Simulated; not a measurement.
# Al4NF: one candidate of a structure search, part 2 of 3

Aim: relax a trial structure of Al4NF and see where it ends.

DFT PBE, scalar-relativistic, plane waves, PAW.

### 4 A loose first relaxation

input.yaml

```yaml
crystal:
  lattice:
    - [3.40507644, 0.0, 0.0]
    - [-1.70253822, 2.9488827, 0.0]
    - [0.0, 0.0, 7.09189921]
  atoms:
    - { symbol: Al, position: [0.33333333, 0.66666667, 0.73407727] }
    - { symbol: Al, position: [0.33333333, 0.66666667, 0.26592273] }
    - { symbol: Al, position: [0.66666667, 0.33333333, 0.73407727] }
    - { symbol: Al, position: [0.66666667, 0.33333333, 0.26592273] }
    - { symbol: "N", position: [0.0, 0.0, 0.5] }
    - { symbol: F, position: [0.0, 0.0, 0.0] }
basis:
  ecutwfc: 420
kpoints:
  mp_grid: { grid: [6, 6, 4] }
hamiltonian:
  xc: pbe
scf:
  occupations: { method: gaussian, width: 0.1 }
  lower_state_search: "off"
output:
  forces: true
  stress: true
  eigenvalues: true
relax:
  adjacent_minimum: "off"
  f_tol: 0.04
  max_steps: 70
  cell: { stress_tol: 0.4 }
```

Command:

```sh
dft run input.yaml --threads 1 --pin off --max-ram 2560MiB --backend cpu --events-out ev --progress --plain --runs-dir out
```

The program printed:

```text
Warning: RAYON_NUM_THREADS=1 ignored (pool sized by the plan → 1); use --threads N
Engine: dft, x86_64-unknown-linux-gnu
Pseudopotentials: kind: paw
Pseudopotential: Al, paw, valence charge 3, recommended cutoff 420 eV (normal), Al.paw
Pseudopotential: N, paw, valence charge 5, recommended cutoff 420 eV (normal), N.paw
Pseudopotential: F, paw, valence charge 7, recommended cutoff 420 eV (normal), F.paw
Functional definition: PBE
  parameter kappa = 0.804
  parameter beta = 0.06672455060314922
  exchange = pbe_x(kappa = kappa, mu = beta*pi^2/3)
  correlation = pbe_c(beta = beta)
Crystal: 6 atoms, lattice volume = 71.211 Å³
Basis set: ecut = 420 eV, 1391 PW (Γ), exchange–correlation on 48×48×96 points (8 copies of the dense FFT grid, shifted against one another)
Bands: 18, of which v1, the nominal top of the filled ones, is band 12 counted from 1 (11 counted from 0)
Symmetry: 24 space group operations
Space group: P6/mmm (ITA 191), of the structure as read, at distance tolerance 4.1e-5 Å
k-points: 21 of 144
Non-local potential: Al, projectors of the file, l = 0: 2, l = 1: 2, l = 2: 1
Non-local potential: N, projectors of the file, l = 0: 2, l = 1: 2, l = 2: 1
Non-local potential: F, projectors of the file, l = 0: 2, l = 1: 2, l = 2: 1
PAW form: soft (Blöchl's): semilocal exchange-correlation on the pseudo side does not see the compensation charge
PAW one-centre angular grid: Al, 110 points (default); XC on 64 Gauss nodes
PAW one-centre angular grid: N, 110 points (default); XC on 64 Gauss nodes
PAW one-centre angular grid: F, 110 points (default); XC on 64 Gauss nodes
Initial density: superposition of atomic densities (neutral atoms: chi_scale 0, normalization atom), corrected by the library's trained network
Initial wavefunctions: pseudopotential atomic-orbital guess
Functional: x = pbe(κ = 0.804, μ = 0.2195149727645171), c = pbe(β = 0.06672455060314922)
SCF iter   1: F=—  HF=-3324.582511 eV  |F-HF|=—  |Δ(HF+E_count)|=         —  Δρ=1.00e-2  dr2=8.98e-2  ethr=1.77e-3  ⟨swp⟩=7.0  Hψ=2332  notcnv=0
preconditioner: auto → Kerker (q_TF=auto, 2.276 Å⁻¹)  [metal: Δε(μ)=0.024 eV  Ē_g=8.339 eV  σ=0.100 eV  W_gap=0.13  n_scr=10 (ndim 8)  ℏωp=20.6 eV  f_vac=0.000  D(μ)=4.03/eV (n_scr^D=36)]
SCF iter   2: F=—  HF=-3324.572106 eV  |F-HF|=—  |Δ(HF+E_count)|=   1.04e-2  Δρ=6.14e-3  dr2=4.04e-2  ethr=3.74e-4  ⟨swp⟩=1.0  Hψ=547  notcnv=0
SCF iter   3: F=—  HF=-3324.563042 eV  |F-HF|=—  |Δ(HF+E_count)|=   9.06e-3  Δρ=9.57e-4  dr2=1.13e-3  ethr=1.68e-4  ⟨swp⟩=2.3  Hψ=579  notcnv=0  defer=3
SCF iter   4: F=—  HF=-3324.563067 eV  |F-HF|=—  |Δ(HF+E_count)|=   2.50e-5  Δρ=3.90e-4  dr2=2.01e-4  ethr=4.71e-6  ⟨swp⟩=2.1  Hψ=584  notcnv=0  defer=3
SCF iter   5: F=—  HF=-3324.563104 eV  |F-HF|=—  |Δ(HF+E_count)|=   3.70e-5  Δρ=1.12e-4  dr2=1.56e-5  ethr=8.40e-7  ⟨swp⟩=2.6  Hψ=550  notcnv=0  defer=3
SCF iter   6: F=—  HF=-3324.563231 eV  |F-HF|=—  |Δ(HF+E_count)|=   1.28e-4  Δρ=3.96e-5  dr2=2.82e-6  ethr=6.49e-8  ⟨swp⟩=2.5  Hψ=606  notcnv=0  defer=4
SCF iter   7: F=—  HF=-3324.563231 eV  |F-HF|=—  |Δ(HF+E_count)|=   2.07e-7  Δρ=1.25e-5  dr2=3.07e-7  ethr=1.18e-8  ⟨swp⟩=1.3  Hψ=375  notcnv=0  defer=4
SCF iter   8: F=-3324.563231 eV  HF=-3324.563231 eV  |F-HF|=1.74e-9  |Δ(HF+E_count)|=   3.12e-8  Δρ=1.92e-6  dr2=3.95e-9  ethr=4.17e-10  ⟨swp⟩=8.4  Hψ=1792  notcnv=0
SCF 1 converged in 8 iterations: F = -3324.563231 eV  dr2 = 3.95e-9
relax step   1: F+E_penalty+E_count = -3324.56323099 eV  Δ(F+E_penalty+E_count) = +0.000e0 eV  max|allowed force component| = 7.831e-1 eV/Å  Δτ_max = 0.0000 Å  P = +81.373 GPa  Ω = 71.211 Å³  (8 SCF iters, dr2 threshold 1.00e-7 eV, accepted)
Crystal: 6 atoms, lattice volume = 78.181 Å³
Basis set: ecut = 420 eV, 1505 PW (Γ), exchange–correlation on 48×48×96 points (8 copies of the dense FFT grid, shifted against one another)
Initial density: handed on by an earlier stage of this run
Initial wavefunctions: those handed on with the density
iter 1 solved again at ethr=2.56e-3 eV; its pass at ethr=3.10e-3 eV (dr2=6.14e-1 eV) is discarded
SCF iter   1: F=—  HF=-3329.183318 eV  |F-HF|=—  |Δ(HF+E_count)|=         —  Δρ=1.98e-2  dr2=6.14e-1  ethr=2.56e-3  ⟨swp⟩=1.0  Hψ=2484  notcnv=0
preconditioner: auto → Resta (q_TF=auto, 2.241 Å⁻¹)  ε∞=7.0  [insulator: Δε(μ)=0.100 eV  Ē_g=8.050 eV  σ=0.100 eV  W_gap=0.51  n_scr=22 (ndim 8)  ℏωp=19.7 eV  f_vac=0.000  D(μ)=2.23/eV (n_scr^D=22)  ε∞_Penn≈7.0]
SCF iter   2: F=—  HF=-3329.079628 eV  |F-HF|=—  |Δ(HF+E_count)|=   1.04e-1  Δρ=7.85e-3  dr2=1.44e-1  ethr=2.56e-3  ⟨swp⟩=1.9  Hψ=427  notcnv=0
SCF iter   3: F=—  HF=-3329.043325 eV  |F-HF|=—  |Δ(HF+E_count)|=   3.63e-2  Δρ=2.04e-3  dr2=5.81e-3  ethr=6.00e-4  ⟨swp⟩=1.9  Hψ=579  notcnv=0  defer=12
SCF iter   4: F=—  HF=-3329.042370 eV  |F-HF|=—  |Δ(HF+E_count)|=   9.56e-4  Δρ=7.30e-4  dr2=3.84e-4  ethr=2.42e-5  ⟨swp⟩=2.7  Hψ=565  notcnv=0  defer=12
SCF iter   5: F=—  HF=-3329.042673 eV  |F-HF|=—  |Δ(HF+E_count)|=   3.03e-4  Δρ=1.33e-4  dr2=1.56e-5  ethr=1.60e-6  ⟨swp⟩=2.3  Hψ=547  notcnv=0  defer=12
SCF iter   6: F=—  HF=-3329.042681 eV  |F-HF|=—  |Δ(HF+E_count)|=   7.70e-6  Δρ=2.64e-5  dr2=6.63e-7  ethr=6.51e-8  ⟨swp⟩=2.0  Hψ=533  notcnv=0  defer=12
SCF iter   7: F=-3329.042681 eV  HF=-3329.042681 eV  |F-HF|=1.52e-9  |Δ(HF+E_count)|=   2.06e-7  Δρ=4.54e-6  dr2=2.68e-8  ethr=2.50e-9  ⟨swp⟩=8.0  Hψ=1848  notcnv=0
SCF 2 converged in 7 iterations: F = -3329.042681 eV  dr2 = 2.68e-8
relax step   2: F+E_penalty+E_count = -3329.04268081 eV  Δ(F+E_penalty+E_count) = -4.479e0 eV  max|allowed force component| = 6.576e-1 eV/Å  Δτ_max = 0.0178 Å  P = +52.209 GPa  Ω = 78.181 Å³  energy of the carried Pulay correction = -1.439e-2 eV  (7 SCF iters, dr2 threshold 6.00e-7 eV, accepted)
Crystal: 6 atoms, lattice volume = 84.877 Å³
Basis set: ecut = 420 eV, 1667 PW (Γ), exchange–correlation on 48×48×96 points (8 copies of the dense FFT grid, shifted against one another)
iter 1 solved again at ethr=1.85e-3 eV; its pass at ethr=3.10e-3 eV (dr2=4.44e-1 eV) is discarded
SCF iter   1: F=—  HF=-3332.156973 eV  |F-HF|=—  |Δ(HF+E_count)|=         —  Δρ=1.69e-2  dr2=4.46e-1  ethr=1.85e-3  ⟨swp⟩=1.0  Hψ=2430  notcnv=0
preconditioner: auto → Kerker (q_TF=auto, 2.210 Å⁻¹)  [metal: Δε(μ)=0.089 eV  Ē_g=7.648 eV  σ=0.100 eV  W_gap=0.40  n_scr=22 (ndim 8)  ℏωp=18.9 eV  f_vac=0.000  D(μ)=3.21/eV (n_scr^D=22)]
SCF iter   2: F=—  HF=-3332.086462 eV  |F-HF|=—  |Δ(HF+E_count)|=   7.05e-2  Δρ=7.38e-3  dr2=1.46e-1  ethr=1.85e-3  ⟨swp⟩=1.8  Hψ=411  notcnv=0
SCF iter   3: F=—  HF=-3332.051734 eV  |F-HF|=—  |Δ(HF+E_count)|=   3.47e-2  Δρ=2.25e-3  dr2=1.70e-2  ethr=6.07e-4  ⟨swp⟩=1.1  Hψ=529  notcnv=0  defer=1
SCF iter   4: F=—  HF=-3332.048612 eV  |F-HF|=—  |Δ(HF+E_count)|=   3.12e-3  Δρ=9.82e-4  dr2=1.22e-3  ethr=7.09e-5  ⟨swp⟩=2.1  Hψ=468  notcnv=0  defer=1
SCF iter   5: F=—  HF=-3332.048664 eV  |F-HF|=—  |Δ(HF+E_count)|=   5.15e-5  Δρ=2.30e-4  dr2=6.73e-5  ethr=5.09e-6  ⟨swp⟩=2.2  Hψ=539  notcnv=0  defer=1
SCF iter   6: F=—  HF=-3332.048840 eV  |F-HF|=—  |Δ(HF+E_count)|=   1.76e-4  Δρ=4.36e-5  dr2=2.13e-6  ethr=2.81e-7  ⟨swp⟩=2.4  Hψ=547  notcnv=0  defer=1
SCF iter   7: F=-3332.048840 eV  HF=-3332.048841 eV  |F-HF|=1.04e-7  |Δ(HF+E_count)|=   8.04e-7  Δρ=1.24e-5  dr2=2.43e-7  ethr=2.50e-9  ⟨swp⟩=8.1  Hψ=1914  notcnv=0
SCF 3 converged in 7 iterations: F = -3332.048840 eV  dr2 = 2.43e-7
relax step   3: F+E_penalty+E_count = -3332.04884041 eV  Δ(F+E_penalty+E_count) = -3.006e0 eV  max|allowed force component| = 4.697e-1 eV/Å  Δτ_max = 0.0210 Å  P = +31.186 GPa  Ω = 84.877 Å³  energy of the carried Pulay correction = -2.702e-2 eV  (7 SCF iters, dr2 threshold 6.00e-7 eV, accepted)
[... from here on, the SCF cycles and remarks between the steps are left out ...]
relax step   4: F+E_penalty+E_count = -3333.89750180 eV  Δ(F+E_penalty+E_count) = -1.849e0 eV  max|allowed force component| = 3.077e-1 eV/Å  Δτ_max = 0.0220 Å  P = +15.599 GPa  Ω = 91.154 Å³  energy of the carried Pulay correction = -3.791e-2 eV  (7 SCF iters, dr2 threshold 6.00e-7 eV, accepted)
relax step   5: F+E_penalty+E_count = -3334.88209280 eV  Δ(F+E_penalty+E_count) = -9.846e-1 eV  max|allowed force component| = 7.838e-3 eV/Å  Δτ_max = 0.0356 Å  P = +4.955 GPa  Ω = 94.215 Å³  energy of the carried Pulay correction = -4.294e-2 eV  (7 SCF iters, dr2 threshold 6.00e-7 eV, accepted)
relax step   6: F+E_penalty+E_count = -3335.11899106 eV  Δ(F+E_penalty+E_count) = -2.369e-1 eV  max|allowed force component| = 1.914e-1 eV/Å  Δτ_max = 0.0341 Å  P = +0.940 GPa  Ω = 93.215 Å³  energy of the carried Pulay correction = -4.132e-2 eV  (6 SCF iters, dr2 threshold 6.00e-7 eV, accepted)
relax step   7: F+E_penalty+E_count = -3335.24175262 eV  Δ(F+E_penalty+E_count) = -1.228e-1 eV  max|allowed force component| = 8.815e-2 eV/Å  Δτ_max = 0.0929 Å  P = -0.193 GPa  Ω = 90.014 Å³  energy of the carried Pulay correction = -3.600e-2 eV  (7 SCF iters, dr2 threshold 6.00e-7 eV, accepted)
relax step   8: F+E_penalty+E_count = -3335.20550274 eV  Δ(F+E_penalty+E_count) = +3.625e-2 eV  max|allowed force component| = 1.955e-1 eV/Å  Δτ_max = 0.0854 Å  P = +0.753 GPa  Ω = 86.056 Å³  energy of the carried Pulay correction = -2.913e-2 eV  (7 SCF iters, dr2 threshold 6.00e-7 eV, rejected (line search))
relax step   9: F+E_penalty+E_count = -3335.25636657 eV  Δ(F+E_penalty+E_count) = -1.461e-2 eV  max|allowed force component| = 1.561e-2 eV/Å  Δτ_max = 0.0335 Å  P = +0.194 GPa  Ω = 88.337 Å³  energy of the carried Pulay correction = -3.313e-2 eV  (8 SCF iters, accepted)
relax step  10: F+E_penalty+E_count = -3335.25590203 eV  Δ(F+E_penalty+E_count) = +4.645e-4 eV  max|allowed force component| = 1.458e-2 eV/Å  Δτ_max = 0.0014 Å  P = -0.148 GPa  Ω = 88.784 Å³  energy of the carried Pulay correction = -3.390e-2 eV  (6 SCF iters, dr2 threshold 4.72e-7 eV, accepted)
relax step  11: F+E_penalty+E_count = -3335.97287650 eV  Δ(F+E_penalty+E_count) = -7.170e-1 eV  max|allowed force component| = 1.733e-2 eV/Å  Δτ_max = 0.0000 Å  P = +6.824 GPa  Ω = 88.784 Å³  stress off target by 9.72e0 GPa  SCF on the basis re-selected at this cell (its energy is not comparable with the rows above)  (7 SCF iters)
relax step  12: F+E_penalty+E_count = -3336.14282838 eV  Δ(F+E_penalty+E_count) = -1.700e-1 eV  max|allowed force component| = 1.178e-1 eV/Å  Δτ_max = 0.0030 Å  P = +1.358 GPa  Ω = 93.513 Å³  energy of the carried Pulay correction = -9.666e-3 eV  (7 SCF iters, dr2 threshold 6.00e-7 eV, accepted)
relax step  13: F+E_penalty+E_count = -3336.13153466 eV  Δ(F+E_penalty+E_count) = +1.129e-2 eV  max|allowed force component| = 2.622e-2 eV/Å  Δτ_max = 0.0303 Å  P = -1.543 GPa  Ω = 96.831 Å³  energy of the carried Pulay correction = -1.946e-2 eV  (7 SCF iters, dr2 threshold 6.00e-7 eV, rejected (line search))
relax step  14: F+E_penalty+E_count = -3336.15052975 eV  Δ(F+E_penalty+E_count) = -7.701e-3 eV  max|allowed force component| = 3.043e-3 eV/Å  Δτ_max = 0.0235 Å  P = -0.020 GPa  Ω = 94.932 Å³  energy of the carried Pulay correction = -1.350e-2 eV  (7 SCF iters, accepted)
iter 1 solved again at ethr=2.96e-7 eV; its pass at ethr=3.10e-3 eV (dr2=7.10e-5 eV) is discarded
SCF iter   1: F=—  HF=-3336.167281 eV  |F-HF|=—  |Δ(HF+E_count)|=         —  Δρ=5.64e-4  dr2=5.41e-5  ethr=2.96e-7  ⟨swp⟩=2.4  Hψ=3099  notcnv=0
preconditioner: auto → Kerker (q_TF=auto, 2.169 Å⁻¹)  [metal: Δε(μ)=0.030 eV  Ē_g=6.582 eV  σ=0.100 eV  W_gap=0.16  n_scr=20 (ndim 8)  ℏωp=17.9 eV  f_vac=0.000  D(μ)=4.03/eV (n_scr^D=34)]
SCF iter   2: F=—  HF=-3336.167276 eV  |F-HF|=—  |Δ(HF+E_count)|=   5.15e-6  Δρ=2.51e-4  dr2=8.77e-6  ethr=2.25e-7  ⟨swp⟩=2.0  Hψ=562  notcnv=0
SCF iter   3: F=—  HF=-3336.167305 eV  |F-HF|=—  |Δ(HF+E_count)|=   2.87e-5  Δρ=4.88e-5  dr2=3.84e-7  ethr=3.66e-8  ⟨swp⟩=2.1  Hψ=586  notcnv=0
SCF iter   4: F=—  HF=-3336.167308 eV  |F-HF|=—  |Δ(HF+E_count)|=   2.83e-6  Δρ=3.60e-6  dr2=4.53e-9  ethr=1.60e-9  ⟨swp⟩=2.0  Hψ=609  notcnv=0
iter 5 did not close the SCF: its close was put off for the readings that it lacked (scf_convergence_deferred on its scf_iter line)
SCF iter   5: F=-3336.167308 eV  HF=-3336.167308 eV  |F-HF|=4.00e-11  |Δ(HF+E_count)|=   4.41e-9  Δρ=4.42e-7  dr2=1.88e-10  ethr=1.89e-11  ⟨swp⟩=2.3  Hψ=626  notcnv=0
SCF iter   6: F=-3336.167308 eV  HF=-3336.167308 eV  |F-HF|=7.73e-12  |Δ(HF+E_count)|=  3.00e-11  Δρ=9.89e-8  dr2=1.37e-11  ethr=1.00e-12  ⟨swp⟩=2.0  Hψ=1120  notcnv=0
SCF 15 converged in 6 iterations: F = -3336.167308 eV  dr2 = 1.37e-11
relax step  15: F+E_penalty+E_count = -3336.16730753 eV  Δ(F+E_penalty+E_count) = -1.678e-2 eV  max|allowed force component| = 2.838e-3 eV/Å  Δτ_max = 0.0000 Å  P = +0.054 GPa  Ω = 94.932 Å³  stress off target by 1.21e-1 GPa  SCF on the basis re-selected at this cell (its energy is not comparable with the rows above)  (6 SCF iters)
basis re-selected at this cell: Δ(F+E_penalty+E_count) = -1.678e-2 eV, ΔP = +0.075 GPa vs the last step (what re-selecting the basis moved, of the pressure what is left beyond the Pulay correction that the steps carried, after the strain that the cell walked since its last selection, with what the two solves' SCF thresholds leave and, on support functions, any second-order correction that the steps lacked; it is no measure of the basis error at this ecutwfc). This SCF's stress stands 1.21e-1 GPa from its target on what of the cell is left free (relax.cell.stress_tol is 4.00e-1 GPa) and its largest allowed force component is 2.84e-3 eV/Å (relax.f_tol is 4.00e-2 eV/Å): within both
SCF converged after 6 iterations
Free energy (F): -3336.167308 eV
Harris-Foulkes:  -3336.167308 eV  (|F-HF|=7.73e-12)
Internal energy: -3336.147200 eV  (E = F + TS)
E sigma→0 (E₀):  -3336.157254 eV
Entropy (-TS):   -0.020108 eV (-3.351 meV/atom)
Fermi energy:    5.576401 eV
--- Per-component energies (eV) ---
  E_band       = -2.517584
  E_kinetic    = 406.834004
  E_local      = -948.383008  (includes V_loc(G=0)·N_el)
  E_nonlocal   = 165.577340
  E_hartree    = 377.471846
  E_xc         = -291.553466
  E_vxc        = -284.513816  (∫ρ·V_xc dr)
  E_paw        = -2194.607266  (= ΣΔE_a)
  E_vpaw       = -96.977952  (= ΣTr[D̂ρ^β])
  E_aug_tail   = 0.002101  (compensation charges beyond the density's cutoff)
  E_ewald      = -851.488751
  E_smearing   = -0.020108  (= −TS)
  E_closure    = 0.000000  (closes the sum)
  Σ components = -3336.167308   (vs F -3336.167308, Δ=0.00e0)
--- Forces (eV/Å), atoms counted from 1 ---
  atom   1  Al     0.00000000    -0.00000000    -0.00283779
  atom   2  Al     0.00000000    -0.00000000     0.00283779
  atom   3  Al     0.00000000     0.00000000    -0.00283779
  atom   4  Al    -0.00000000     0.00000000     0.00283779
  atom   5  N     -0.00000000     0.00000000     0.00000000
  atom   6  F     -0.00000000    -0.00000000     0.00000000
  max |Σ_I F_I| component: 5.55e-17 eV/Å
--- Stress (GPa, compression-positive) ---
        0.120845       0.000000       0.000000
        0.000000       0.120845       0.000000
        0.000000       0.000000      -0.079630
  P = ⅓ Tr σ = 0.0540 GPa (0.540 kbar)
--- Band table (eV; the first three rows and the last of 21) ---
  k-point 0: bands = ["-16.1757", "-7.3904", "-1.7794", "-0.5930", "1.7788", "1.7788", "2.9703", "3.3686", "3.7527", "3.7527", "4.9755", "4.9755", "5.8911", "5.9867", "7.7312", "7.7312", "9.0236", "10.9642"]
  k-point 1: bands = ["-16.1748", "-7.3998", "-1.7326", "-0.6638", "1.8204", "1.8204", "2.4612", "3.6706", "3.6706", "4.1562", "5.2116", "5.2116", "6.1460", "6.2468", "6.9902", "6.9902", "8.2083", "10.5399"]
  k-point 2: bands = ["-16.1739", "-7.4092", "-1.6593", "-0.7869", "1.8653", "1.8653", "2.3965", "3.5860", "3.5860", "4.2697", "5.7820", "5.7820", "6.0675", "6.0675", "6.8475", "7.2296", "7.3845", "8.4378"]
  k-point 20: bands = ["-16.1503", "-6.9903", "-0.4662", "-0.4662", "-0.3626", "-0.3626", "2.0075", "2.9483", "3.5016", "3.5016", "5.6453", "5.7314", "5.7314", "6.5192", "8.6300", "8.6300", "8.7615", "8.7615"]
--- Relaxed structure (13 steps of the walk, 11 accepted, 2 SCFs on fresh bases) ---
  F+E_penalty+E_count = -3336.16730753 eV   max|allowed force component| = 2.838e-3 eV/Å   (the final SCF, on the basis selected at the relaxed cell)
  cell:  # Å, volume = 94.9323 Å³
    - [4.379931829548711, 0.0, 0.0]
    - [-2.1899659147743553, 3.7931322312332365, 0.0]
    - [0.0, 0.0, 5.7141124488895105]
  atoms:
    - { symbol: Al, position: [0.3333333333333333, 0.6666666666666666, 0.7461890197140246] }
    - { symbol: Al, position: [0.3333333333333333, 0.6666666666666666, 0.2538109802859752] }
    - { symbol: Al, position: [0.6666666666666665, 0.3333333333333333, 0.7461890197140246] }
    - { symbol: Al, position: [0.6666666666666665, 0.3333333333333333, 0.2538109802859752] }
    - { symbol: N, position: [4.577794635925562e-35, -5.102382571342543e-35, 0.5] }
    - { symbol: F, position: [8.988781821360298e-35, -1.7007941904475164e-35, 0.0] }
```

Wall time 80 s (1 thread of Intel Xeon at 2.50GHz (Skylake/Cascade Lake), shared host); peak memory 0.38 GiB.

Relaxation path:

```
step  energy from step 1 (eV/cell)  largest force component (eV/Å)  pressure (GPa)  volume (Å³)
   1                        0.0000                          0.7831           81.37        71.21
   2                       -4.4794                          0.6576           52.21        78.18
   3                       -7.4856                          0.4697           31.19        84.88
   4                       -9.3343                          0.3077           15.60        91.15
   5                      -10.3189                          0.0078            4.95        94.22
   6                      -10.5558                          0.1914            0.94        93.22
   7                      -10.6785                          0.0882           -0.19        90.01
   8                      -10.6423                          0.1955            0.75        86.06
   9                      -10.6931                          0.0156            0.19        88.34
  10                      -10.6927                          0.0146           -0.15        88.78
  11                      -11.4096                          0.0173            6.82        88.78
  12                      -11.5796                          0.1178            1.36        93.51
  13                      -11.5683                          0.0262           -1.54        96.83
  14                      -11.5873                          0.0030           -0.02        94.93
  15                      -11.6041                          0.0028            0.05        94.93
```

Step 1 is the start. Steps 11, 15 each repeat the geometry before them on a plane-wave basis chosen anew, so the energy can jump there without any move. Steps 8, 13 were tried and not accepted.

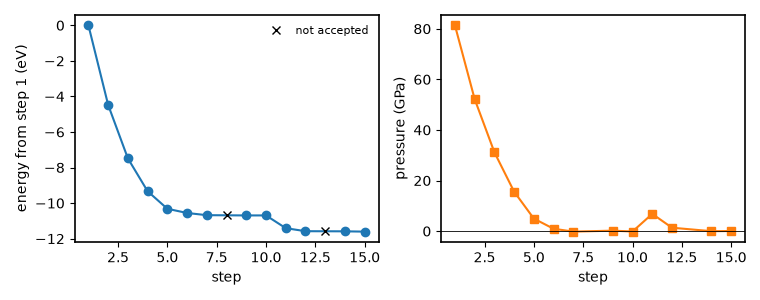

Energy and pressure along the relaxation.

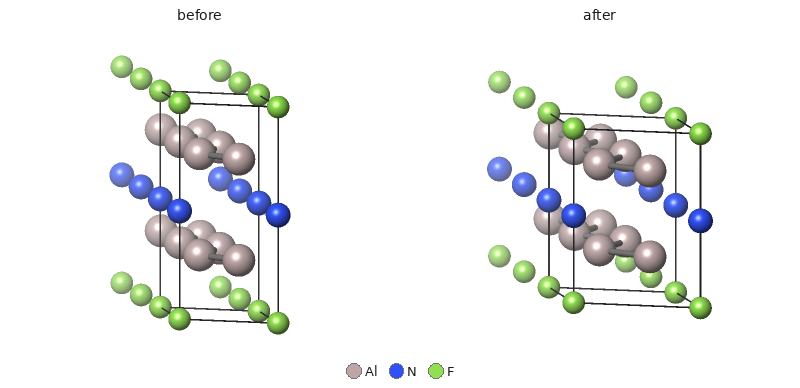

The structure before (left) and after (right) the relaxation, drawn at the same scale.

|  | before | after | change |
| --- | --- | --- | --- |
| a (Å) | 3.405 | 4.380 | +28.6 % |
| b (Å) | 3.405 | 4.380 | +28.6 % |
| c (Å) | 7.092 | 5.714 | -19.4 % |
| volume (Å³/atom) | 11.87 | 15.82 | +33.3 % |
| shortest distance (Å) | 1.966 | 2.529 | +28.6 % |
| space group (0.01 Å) | P6/mmm | P6/mmm | same |

The run keeps the 24 symmetry operations of the start, so it could not have lowered the symmetry.

### 5 Spin check on a coarse mesh

input.yaml

```yaml
crystal:
  lattice:
    - [4.3799318295, 0.0, 0.0]
    - [-2.1899659148, 3.7931322312, 0.0]
    - [0.0, 0.0, 5.7141124489]
  atoms:
    - { symbol: Al, position: [0.3333333333, 0.6666666667, 0.7461890197] }
    - { symbol: Al, position: [0.3333333333, 0.6666666667, 0.2538109803] }
    - { symbol: Al, position: [0.6666666667, 0.3333333333, 0.7461890197] }
    - { symbol: Al, position: [0.6666666667, 0.3333333333, 0.2538109803] }
    - { symbol: "N", position: [0.0, 0.0, 0.5], spin: 1.0 }
    - { symbol: F, position: [0.0, 0.0, 0.0], spin: 1.0 }
basis:
  ecutwfc: 420
kpoints:
  mp_grid: { grid: [6, 6, 4] }
hamiltonian:
  xc: pbe
scf:
  occupations: { method: gaussian, width: 0.1 }
  lower_state_search: "off"
output:
  forces: true
  stress: true
  eigenvalues: true
  populations: true
magnetization:
  spin_polarized: true
```

Command:

```sh
dft run input.yaml --threads 1 --pin off --max-ram 2560MiB --backend cpu --events-out ev --progress --plain --runs-dir out
```

The program printed, shortened:

```text
[...]
SCF converged after 21 iterations
Magnetization: -0.0001 μB (11.9999 up, 12.0001 down)
Absolute magnetization: 0.0001 μB (∫|ρ↑−ρ↓|, with the PAW one-centre terms)
Spin contamination: 0.0000 ħ² per cell (⟨S²⟩ above its minimum at these occupations)
[...]
--- Löwdin populations: 6 sites ---
  site symbol       q [e]    m [muB]
     0     Al      2.6852    -0.0000
     1     Al      2.6852    -0.0000
     2     Al      2.6852    -0.0000
     3     Al      2.6852    -0.0000
     4      N      5.4958    -0.0001
     5      F      7.5261     0.0000
  spilling = 0.009881 (of n_electrons = 24.000000)
```

It took 25 s on 1 thread of Intel Xeon at 2.50GHz (Skylake/Cascade Lake), shared host; peak memory 0.4 GiB.

By site:

```tsv
atom	Löwdin electrons
Al1	2.69
Al2	2.69
Al3	2.69
Al4	2.69
N5	5.50
F6	7.53
```

The Löwdin counts miss 0.24 of the 24 electrons, which the atomic orbitals do not span, so they are no charges.

The same cell is solved with trial moments on F and N. The largest site moment that stays is 0.00 μB and the cell's total 0.00 μB. The workflow keeps spin only above 0.25 μB on a site, so the next run goes without spin.

[end of part 2 of 3]
